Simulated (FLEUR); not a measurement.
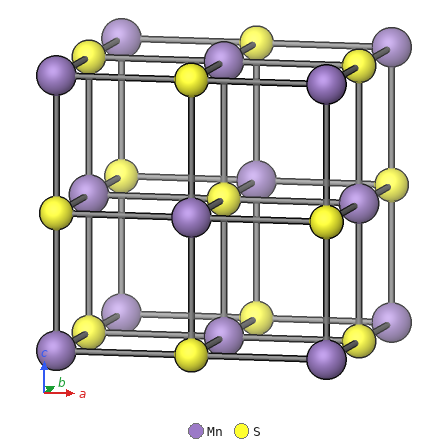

System: MnS, space group Fm-3m (No. 225). The picture shows the conventional cell.

Structure:
```
CELL_PARAMETERS angstrom
0.00000 2.60450 2.60450
2.60450 0.00000 2.60450
2.60450 2.60450 0.00000
ATOMIC_POSITIONS crystal
Mn 0.00000 0.00000 0.00000
S 0.50000 0.50000 0.50000
```

Computed with FLEUR MaX-R8.1 (later development tree): all-electron LAPW DFT, collinear spins; energies at scaled volumes of the given cell, shape and fractions fixed, counted from the fit's minimum, third-order Birch-Murnaghan fit. Level: BLYP, collinear spin.

k mesh 9×9×9; occupations Fermi–Dirac; smearing width 0.05 eV; potentials all electron; program settings basis FLAPW, kmax 4.73 1/bohr.

Predict the energy against volume. The volume takes the values 16.61, 16.96, 17.67, 18.37, 18.73 Å³/atom.

A third-order Birch–Murnaghan fit gives V0 = 17.89 Å³/atom, B0 = 49.9 GPa and B′ = 3.3. The energy is 15.87 meV/atom at volume 16.61 Å³/atom and 5.70 meV/atom at 18.73 Å³/atom; the lowest computed point is at volume 17.67 Å³/atom (0.38 meV/atom).

| volume (Å³/atom) | energy (meV/atom) |
| --- | --- |
| 16.61 | 15.87 |
| 16.96 | 8.13 |
| 17.67 | 0.38 |
| 18.37 | 2.02 |
| 18.73 | 5.70 |

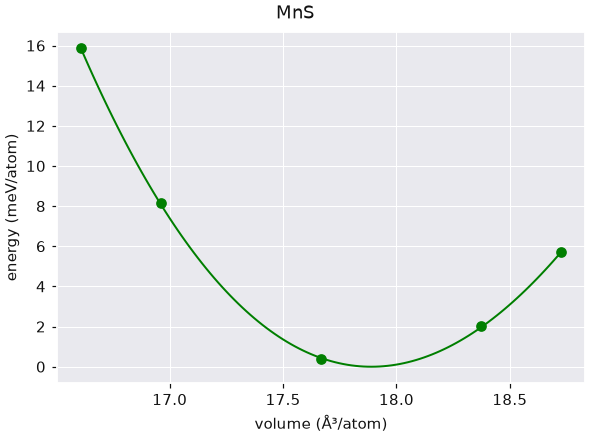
